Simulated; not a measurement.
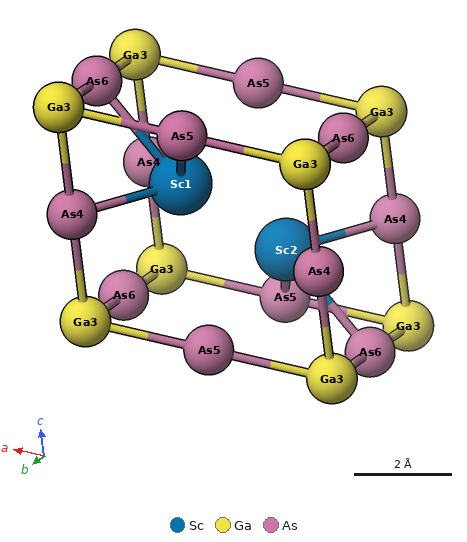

Figure 1. The structure as given in the input (ball-and-stick view of the cell of the calculation, seen at an oblique angle; atoms are numbered from 1 in the order of the input). An atom can appear more than once, as a periodic image.

Band-structure calculation of Sc₂GaAs₃

Sc₂GaAs₃ (R-3m, 6 atoms in the cell), computed with DFT PBE, scalar-relativistic, plane waves, PAW, no spin polarisation.

The structure was made by a generator, so it may or may not be a known phase. Figures and captions count atoms from 1; the log counts them from 0 in places.

## Input
```yaml
crystal:
  lattice:
    - [3.0013333422, 1.7328206131, 3.9682711861]
    - [-3.0013333422, 1.7328206131, 3.9682711861]
    - [0.0, -3.4656412261, 3.9682711861]
  atoms:
    - { symbol: Sc, position: [0.6511956722, 0.6511956722, 0.6511956722] }
    - { symbol: Sc, position: [0.3488043278, 0.3488043278, 0.3488043278] }
    - { symbol: Ga, position: [0.0, 0.0, 0.0] }
    - { symbol: As, position: [0.0, 0.0, 0.5] }
    - { symbol: As, position: [0.5, 0.0, 0.0] }
    - { symbol: As, position: [0.0, 0.5, 0.0] }
basis:
  ecutwfc: 420
kpoints:
  mp_grid: { grid: [12, 12, 12] }
  band_path:
    path:
      - [[0.0, 0.0, 0.0], [0.5, 0.5, 0.5], [0.70621351, 0.29378649, 0.5]]
      - [[0.5, -0.29378649, 0.29378649], [0.5, 0.0, 0.0], [0.0, 0.0, 0.0], [0.39689324, -0.39689324, 0.0]]
      - [[0.60310676, 0.0, 0.39689324], [0.5, 0.0, 0.5], [0.0, 0.0, 0.0]]
    npoints: 14
hamiltonian:
  xc: pbe
scf:
  occupations: { method: gaussian, width: 0.1 }
  n_extra_bands: 15
output:
  forces: true
  stress: true
  eigenvalues: true
  populations: true
  dos: { projected: true, de: 0.02, nscf_kmesh: { grid: [15, 15, 15] } }
  bader: true
```

Machine: 1 thread of Intel Xeon @ 2.50GHz (Skylake/Cascade Lake), 189 GiB of memory available, shared host.

Launch command:
```bash
dft run input.yaml --threads 1 --pin off --max-ram 2560MiB --backend cpu --events-out ev --progress --plain --runs-dir out
```

## Output
```
scf.n_extra_bands = 15 over 40 filled bands (N_el = 80.0): the run solves 55 bands
Engine: dft, x86_64-unknown-linux-gnu
Pseudopotentials: kind: paw
Pseudopotential: Sc, paw, valence charge 11, recommended cutoff 420 eV (normal), Sc.paw
Pseudopotential: Ga, paw, valence charge 13, recommended cutoff 420 eV (normal), Ga.paw
Pseudopotential: As, paw, valence charge 15, recommended cutoff 420 eV (normal), As.paw
Functional definition: PBE
  parameter kappa = 0.804
  parameter beta = 0.06672455060314922
  exchange = pbe_x(kappa = kappa, mu = beta*pi^2/3)
  correlation = pbe_c(beta = beta)
Crystal: 6 atoms, lattice volume = 123.828 Å³
Basis set: ecut = 420 eV, 2419 PW (Γ), exchange–correlation on 72×72×72 points (8 copies of the dense FFT grid, shifted against one another)
Bands: 55, of which v1, the nominal top of the filled ones, is band 40 counted from 1 (39 counted from 0)
Symmetry: 12 space group operations
Space group: R-3m (ITA 166), of the structure as read, at distance tolerance 5.0e-5 Å
k-points: 189 of 1728
Non-local potential: Sc, projectors of the file, l = 0: 3, l = 1: 2, l = 2: 3, l = 3: 1
Non-local potential: Ga, projectors of the file, l = 0: 2, l = 1: 2, l = 2: 3, l = 3: 1
Non-local potential: As, projectors of the file, l = 0: 2, l = 1: 2, l = 2: 3, l = 3: 1
PAW form: soft (Blöchl's): semilocal exchange-correlation on the pseudo side does not see the compensation charge
PAW one-centre angular grid: Sc, 590 points (default); XC on 64 Gauss nodes
PAW one-centre angular grid: Ga, 590 points (default); XC on 64 Gauss nodes
PAW one-centre angular grid: As, 590 points (default); XC on 64 Gauss nodes
Initial density: superposition of atomic densities (neutral atoms: chi_scale 0, normalization atom), corrected by the library's trained network
Initial wavefunctions: pseudopotential atomic-orbital guess
Functional: x = pbe(κ = 0.804, μ = 0.2195149727645171), c = pbe(β = 0.06672455060314922)
SCF iter   1: F=—  HF=-22624.604548 eV  |F-HF|=—  |Δ(HF+E_count)|=         —  Δρ=3.37e-3  dr2=2.23e-2  ethr=1.77e-3  ⟨swp⟩=6.0  Hψ=40037  notcnv=0  defer=31
preconditioner: auto → Kerker (q_TF=auto, 2.537 Å⁻¹)  [metal: Δε(μ)=0.000 eV  Ē_g=10.549 eV  σ=0.100 eV  W_gap=0.00  n_scr=32 (ndim 8)  ℏωp=19.5 eV  f_vac=0.000  D(μ)=5.58/eV (n_scr^D=50)]
SCF iter   2: F=—  HF=-22624.602229 eV  |F-HF|=—  |Δ(HF+E_count)|=   2.32e-3  Δρ=2.08e-3  dr2=8.59e-3  ethr=2.78e-5  ⟨swp⟩=1.0  Hψ=12096  notcnv=0  defer=37
SCF iter   3: F=—  HF=-22624.601589 eV  |F-HF|=—  |Δ(HF+E_count)|=   6.40e-4  Δρ=3.85e-4  dr2=2.76e-4  ethr=1.07e-5  ⟨swp⟩=2.0  Hψ=10421  notcnv=0  defer=37
SCF iter   4: F=—  HF=-22624.601619 eV  |F-HF|=—  |Δ(HF+E_count)|=   2.96e-5  Δρ=2.52e-4  dr2=9.57e-5  ethr=3.45e-7  ⟨swp⟩=2.0  Hψ=12620  notcnv=0  defer=37
SCF iter   5: F=—  HF=-22624.601546 eV  |F-HF|=—  |Δ(HF+E_count)|=   7.34e-5  Δρ=6.90e-5  dr2=1.47e-5  ethr=1.20e-7  ⟨swp⟩=2.0  Hψ=12401  notcnv=0  defer=37
SCF iter   6: F=—  HF=-22624.601543 eV  |F-HF|=—  |Δ(HF+E_count)|=   2.22e-6  Δρ=2.02e-5  dr2=6.96e-7  ethr=1.84e-8  ⟨swp⟩=2.0  Hψ=12611  notcnv=0  defer=37
SCF iter   7: F=—  HF=-22624.601543 eV  |F-HF|=—  |Δ(HF+E_count)|=   7.31e-8  Δρ=9.78e-6  dr2=1.11e-7  ethr=1.25e-10  ⟨swp⟩=8.1  Hψ=45252  notcnv=0
SCF iter   8: F=-22624.601543 eV  HF=-22624.601543 eV  |F-HF|=1.24e-9  |Δ(HF+E_count)|=   7.04e-9  Δρ=3.32e-6  dr2=1.53e-8  ethr=1.25e-10  ⟨swp⟩=4.1  Hψ=32415  notcnv=0
SCF 1 converged in 8 iterations: F = -22624.601543 eV  dr2 = 1.53e-8
  greatest PAW one-centre occupation: 0.999 electrons in one spin orbital (limit 2), on the As atom at site 4 (counted from 0), in its partial waves of l = 2
```

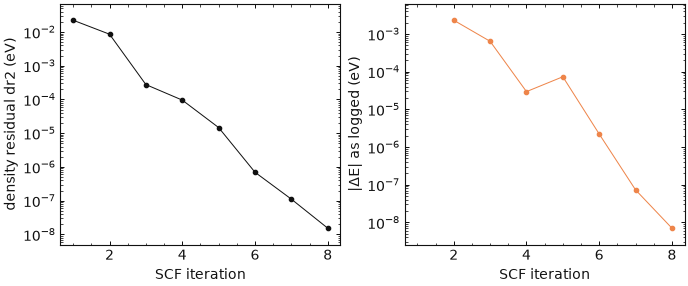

Figure 2. Convergence of the self-consistent field: density residual dr2 and size of the energy change against the SCF iteration. The residual falls at every step.

```
NSCF: frozen V_eff on 101 k-points
NSCF: frozen V_eff on 344 k-points
SCF converged after 8 iterations
Free energy (F): -22624.601543 eV
Harris-Foulkes:  -22624.601543 eV  (|F-HF|=1.24e-9)
Internal energy: -22624.573822 eV  (E = F + TS)
E sigma→0 (E₀):  -22624.587683 eV
Entropy (-TS):   -0.027721 eV (-4.620 meV/atom)
Fermi energy:    11.419104 eV
--- Per-component energies (eV) ---
  E_band       = -995.457713
  E_kinetic    = 947.801227
  E_local      = -8689.719705  (includes V_loc(G=0)·N_el)
  E_nonlocal   = -1422.380713
  E_hartree    = 4333.779518
  E_xc         = -518.118386
  E_vxc        = -557.471298  (∫ρ·V_xc dr)
  E_paw        = -9401.691793  (= ΣΔE_a)
  E_vpaw       = 58.754387  (= ΣTr[D̂ρ^β])
  E_aug_tail   = -0.000078  (compensation charges beyond the density's cutoff)
  E_ewald      = -7874.243892
  E_smearing   = -0.027721  (= −TS)
  E_closure    = 0.000000  (closes the sum)
  Σ components = -22624.601543   (vs F -22624.601543, Δ=0.00e0)
--- Forces (eV/Å), atoms counted from 1 ---
  atom   1  Sc    -0.00000000    -0.00000000    -0.00054769
  atom   2  Sc     0.00000000     0.00000000     0.00054769
  atom   3  Ga     0.00000000     0.00000000     0.00000000
  atom   4  As    -0.00000000    -0.00000000     0.00000000
  atom   5  As     0.00000000    -0.00000000    -0.00000000
  atom   6  As    -0.00000000    -0.00000000     0.00000000
  max |Σ_I F_I| component: 3.47e-18 eV/Å
--- Stress (GPa, compression-positive) ---
       -0.001716       0.000000      -0.000000
        0.000000      -0.001716      -0.000000
       -0.000000      -0.000000      -0.016039
  P = ⅓ Tr σ = -0.0065 GPa (-0.065 kbar)
--- Band table (eV; the first three rows and the last of 189) ---
  k-point 0: bands = ["-38.8386", "-38.8228", "-24.7108", "-24.6987", "-24.6987", "-24.6878", "-24.6878", "-24.6671", "-24.6458", "-24.6233", "-24.6233", "-24.5834", "-24.5808", "-24.5808", "-24.5744", "-24.5744", "-24.5704", "-17.5116", "-17.5116", "-17.4649", "-17.4456", "-17.4440", "-17.4440", "-3.8701", "-3.8701", "-3.8508", "-3.7518", "-3.7518", "-2.2689", "1.5386", "1.5386", "4.6948", "6.4553", "6.4553", "7.2327", "7.7010", "7.7353", "7.7353", "10.4827", "11.7435", "11.7435", "12.0829", "13.3221", "13.3898", "13.3898", "13.4350", "13.4350", "13.9906", "13.9919", "13.9919", "14.2331", "14.2331", "15.1529", "15.1529", "15.6168"]
  k-point 1: bands = ["-38.8384", "-38.8230", "-24.7105", "-24.6986", "-24.6982", "-24.6880", "-24.6877", "-24.6675", "-24.6455", "-24.6236", "-24.6233", "-24.5833", "-24.5808", "-24.5807", "-24.5745", "-24.5744", "-24.5706", "-17.5121", "-17.5110", "-17.4657", "-17.4452", "-17.4445", "-17.4435", "-3.8702", "-3.8689", "-3.8493", "-3.7519", "-3.7519", "-2.2358", "1.4011", "1.5283", "4.8213", "6.3526", "6.5083", "7.1266", "7.7024", "7.7537", "8.0341", "10.6184", "11.6523", "11.7004", "11.9935", "13.0404", "13.2166", "13.3693", "13.4216", "13.5009", "13.8383", "13.9721", "13.9857", "14.3820", "14.4922", "14.8820", "15.2636", "15.8566"]
  k-point 2: bands = ["-38.8377", "-38.8237", "-24.7096", "-24.6985", "-24.6970", "-24.6888", "-24.6876", "-24.6687", "-24.6445", "-24.6247", "-24.6233", "-24.5829", "-24.5809", "-24.5803", "-24.5750", "-24.5745", "-24.5711", "-17.5134", "-17.5093", "-17.4677", "-17.4469", "-17.4433", "-17.4422", "-3.8706", "-3.8671", "-3.8440", "-3.7522", "-3.7521", "-2.1371", "1.0548", "1.5007", "5.1193", "6.1344", "6.6561", "7.0645", "7.6905", "7.8146", "8.6357", "10.9888", "11.3770", "11.5273", "11.7486", "12.5695", "12.8765", "13.3166", "13.3863", "13.6504", "13.7046", "13.9268", "13.9867", "14.4599", "14.5072", "14.8285", "15.6668", "16.2174"]
  k-point 188: bands = ["-38.8357", "-38.8256", "-24.7105", "-24.6986", "-24.6986", "-24.6877", "-24.6877", "-24.6672", "-24.6450", "-24.6236", "-24.6236", "-24.5830", "-24.5806", "-24.5806", "-24.5743", "-24.5743", "-24.5705", "-17.5169", "-17.5169", "-17.4864", "-17.4403", "-17.4403", "-17.4305", "-3.8344", "-3.8344", "-3.8136", "-3.7550", "-3.7550", "-1.5468", "1.0376", "1.0376", "2.3705", "5.4212", "7.0673", "7.0673", "9.6519", "9.6519", "10.5534", "11.2720", "11.2720", "12.1479", "12.3599", "12.3599", "12.8565", "12.8565", "12.9016", "12.9016", "13.3911", "13.7751", "14.3581", "14.8206", "14.9673", "14.9673", "16.0244", "16.0244"]
--- Löwdin populations: 6 sites ---
  site symbol       q [e]
     0     Sc     10.3875
     1     Sc     10.3875
     2     Ga     13.3396
     3     As     15.1839
     4     As     15.1839
     5     As     15.1839
  spilling = 0.004168 (of n_electrons = 80.000000)
--- Bader charges: 6 sites ---
  site symbol  charge [e]  shift [e]
     0     Sc      1.2814     0.0001
     1     Sc      1.2814     0.0001
     2     Ga      0.2175     0.0002
     3     As     -0.9268     0.0000
     4     As     -0.9268     0.0000
     5     As     -0.9268     0.0000
  estimated error of the sums over rays = 7.2e-4 e
```

## File bader_charges.tsv
```
# site	symbol	x_ang	y_ang	z_ang	partial_charge_e	electrons	volume_ang3	relative_density_drop	shared_charge_e	partial_wave_shift_e
# quadrature_error_electrons = 7.2e-4
0	Sc	0.0000	0.0000	7.7524	1.28141	19.71859	15.48	-	1.28141	0.00006
1	Sc	0.0000	0.0000	4.1525	1.28141	19.71859	15.48	-	1.28141	0.00006
2	Ga	0.0000	0.0000	0.0000	0.21748	30.78252	16.18	-	0.21748	0.00015
3	As	0.0000	-1.7328	1.9841	-0.92676	33.92676	25.56	-	-0.92676	0.00001
4	As	1.5007	0.8664	1.9841	-0.92676	33.92676	25.56	-	-0.92676	0.00001
5	As	-1.5007	0.8664	1.9841	-0.92678	33.92678	25.56	-	-0.92678	0.00001
```

## File populations.tsv
```
# site	symbol	l	j	q
# orbitals = lowdin
# n_electrons = 80.000000
# spilling = 0.004168
0	Sc	0_3S	-	1.976547
0	Sc	0_4S	-	0.513149
0	Sc	1_3P	-	5.991018
0	Sc	2_3D	-	1.906833
1	Sc	0_3S	-	1.976547
1	Sc	0_4S	-	0.513149
1	Sc	1_3P	-	5.991018
1	Sc	2_3D	-	1.906833
2	Ga	0_4S	-	1.328359
2	Ga	1_4P	-	2.023780
2	Ga	2_3D	-	9.987447
3	As	0_4S	-	1.722847
3	As	1_4P	-	3.462743
3	As	2_3D	-	9.998358
4	As	0_4S	-	1.722847
4	As	1_4P	-	3.462743
4	As	2_3D	-	9.998358
5	As	0_4S	-	1.722847
5	As	1_4P	-	3.462743
5	As	2_3D	-	9.998358
```

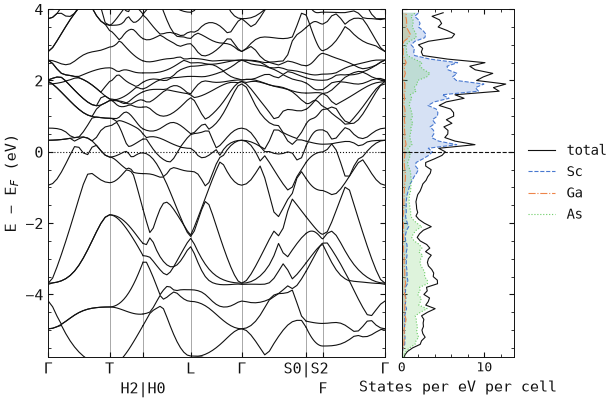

Figure 3. Band structure along Γ–T–H2|H0–L–Γ–S0|S2–F–Γ and density of states (projected on Löwdin-orthogonalised atomic shells), with energies from the Fermi level. Bands cross the Fermi level: a metal at this level of theory.

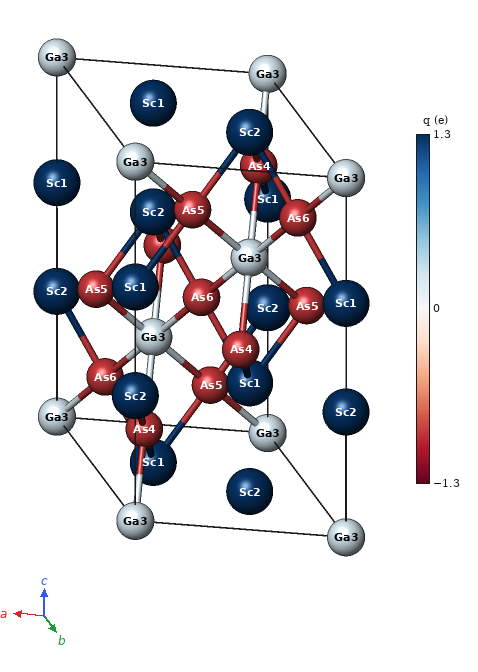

Figure 4. Bader charges, as the colour of each atom (ball-and-stick view of the cell 3 times as large as that of the calculation, set on its symmetry axes, seen at an oblique angle; atoms are numbered from 1 in the order of the input). By element: Sc +1.28, Ga +0.22 and As −0.93 e.

## Results in brief

```tsv
quantity	value
outcome	converged
space group (tolerance 0.01 Å)	R-3m (166)
electrons treated	80
free energy	−22624.6015 eV
Fermi energy	11.419 eV
gap on the k-point mesh	none (metallic)
pressure	−0.01 GPa
largest force (length of the vector)	0.001 eV/Å
wall time	6.9 min
peak memory	1.6 GiB
```
